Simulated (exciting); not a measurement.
# The potassium K edge of KAsF₆: the core exciton

KAsF₆, trigonal, space group R3̄ (No. 148); a = 7.348 Å and c = 7.274 Å. The absorbing K atom has 12 F at 2.88 to 2.98 Å as nearest neighbours. The potassium K edge comes from the Bethe–Salpeter equation on LDA bands in exciting, an all-electron program, with 44 empty bands on 3 × 3 × 3 k-points and a Lorentzian half width of 0.45 eV. The curves differ in how much of the interaction between the excited electron and the core hole they keep.

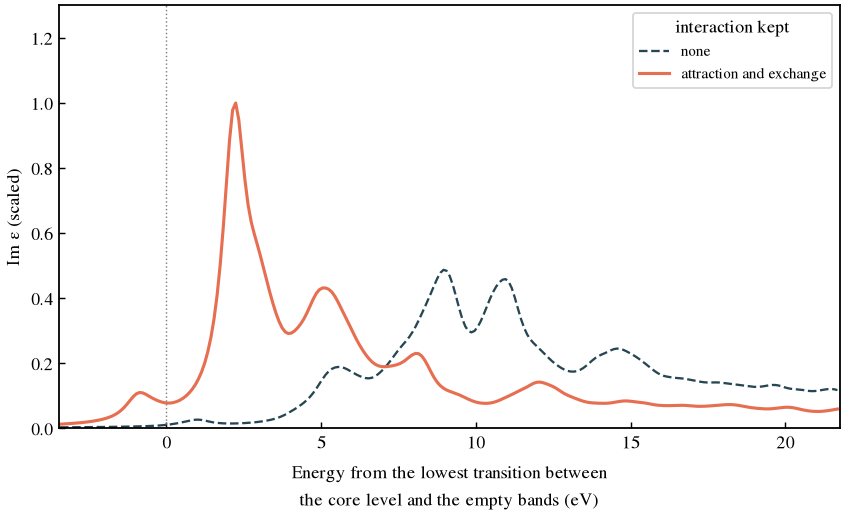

In the range drawn the curve without any interaction is highest at 9.0 and 10.9 eV, the one with the full interaction at 2.2 eV. Of the absorption drawn, the part below 3 eV rises from 2 to 34 %: the attraction between the electron and the hole moves weight down. The small maximum at −0.8 eV lies under the onset: there the electron is bound to the core hole. On 27 k-points such energies aren't converged. Fine structure above the first lines is partly a ripple of the mesh. The computed onset is no measured edge energy, so only energy differences are shown.

Measured cost of this study's runs, whether or not they are used above (exciting, LDA, LAPW, KAsF6, 8 atoms, k-mesh 3×3×3), on shared hosts:

| run | empty bands | hardware | runs | wall time |
| --- | --- | --- | --- | --- |
| SCF | – | 4 MPI ranks of Intel Xeon at 2.70GHz | 2 | 2.7 to 13 min each |
| core-level BSE | 44 | 4 MPI ranks of Intel Xeon at 2.70GHz | 1 | 34 min |
| independent-particle core spectrum, from stored matrix elements | 44 | 4 threads of Intel Xeon at 2.70GHz | 1 | 3 s |

Each time is that of one step. Some steps read the files of earlier runs, which need not all be listed here.
